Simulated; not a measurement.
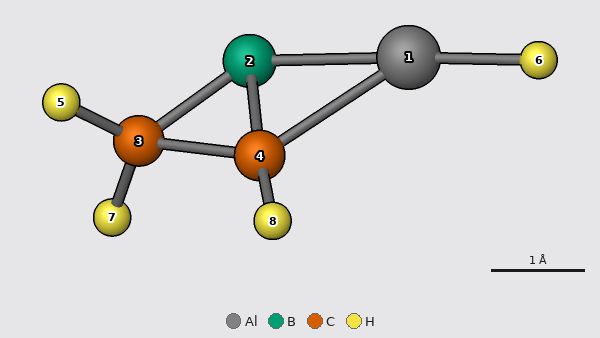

Figure 1. The structure as given in the input (ball-and-stick view, seen at an oblique angle; atoms are numbered from 1 in the order of the input). Sticks mark near contacts.

**C2H4AlB: single-point calculation**

The run: single-point calculation of C2H4AlB. Method and program: RKS PBE0-D4/def2-TZVPP.

The geometry comes from this level: PBE0-D4/def2-TZVP.

### Input file
```yaml
crystal:
  periodic: [false, false, false]
  atoms:
    - {symbol: Al, position_ang: [-0.712569, 1.059731, 0.085818]}
    - {symbol: B, position_ang: [1.090959, 0.517407, 0.027471]}
    - {symbol: C, position_ang: [1.708163, -0.852306, 0.283152]}
    - {symbol: C, position_ang: [0.195351, -0.660208, 0.393709]}
    - {symbol: H, position_ang: [2.060033, -1.463824, -0.546445]}
    - {symbol: H, position_ang: [-2.231933, 1.432623, 0.154864]}
    - {symbol: H, position_ang: [2.240476, -1.054309, 1.211504]}
    - {symbol: H, position_ang: [-0.493151, -1.455320, 0.649866]}
basis:
  gaussian: {orbitals: def2-TZVPP}
hamiltonian: {xc: pbe0, dispersion: d4}
output: {orbitals: {seedname: orbitals}}
```

Machine: 2 threads of Arm Neoverse V2, 23 GiB of memory available, shared host.

Launch command:
```bash
dft run in.yaml --threads 2 --pin off --events-out ev --progress --plain --max-ram 4352MiB
```

### Output
```
Functional definition: PBE0
  name "PBE0"
  cite "Adamo & Barone, J. Chem. Phys. 110, 6158 (1999) doi:10.1063/1.478522"
  cite "Perdew, Burke & Ernzerhof, Phys. Rev. Lett. 77, 3865 (1996) doi:10.1103/PhysRevLett.77.3865"
  parent pbe
  parameter a = 0.25
  parameter kappa = 0.804
  parameter beta = 0.06672455060314922
  exchange = (1 - a)*pbe_x(kappa = kappa, mu = beta*pi^2/3) + a*exact_x
  correlation = pbe_c(beta = beta)
1065 factors; their error is unknown
mean field evaluation 1: about -9391.9124 eV, gradient 6.6e1 eV
mean field evaluation 2: about -9336.8534 eV, gradient 1.4e2 eV
mean field evaluation 4: about -9403.4416 eV, gradient 5.9e0 eV
mean field evaluation 8: about -9403.5612 eV, gradient 9.9e-2 eV
mean field evaluation 16: about -9403.5715 eV, gradient 3.7e-5 eV
mean field -9403.57147970 eV, -345.5748779095 hartree, gradient 3.7e-5 eV, S^2 0.000000; 0 other end points of the search recorded, 0 dependent functions left out
reference -9403.57151149 eV, -345.5748790776 hartree; 17, 17 occupied and 174, 174 virtual orbitals, 1065 factors
Total energy: -9403.69066363 eV, -345.5792578378 hartree
```

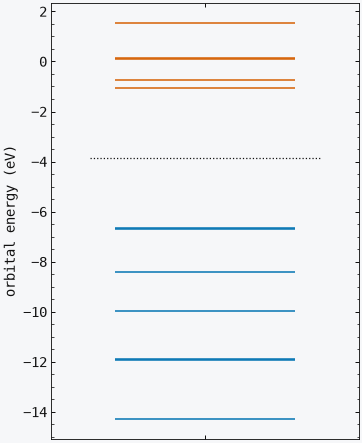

Figure 2. Orbital energies near the frontier; the dotted line parts filled from empty levels, and levels within 0.02 eV of each other stand side by side. Highest filled −6.63 eV, lowest empty −1.07 eV, 5.56 eV apart.

### Key numbers

| quantity | value |
| --- | --- |
| outcome | converged |
| total energy | −9403.6907 eV |
| mean-field energy | −9403.5715 eV |
| dispersion energy | −0.1192 eV |
| SCF solution under orbital rotations | stable |
| HOMO | −6.63 eV |
| LUMO | −1.07 eV |
| wall time | 3.1 s (CPU time 5.7 s) |
| peak memory | 0.33 GiB |
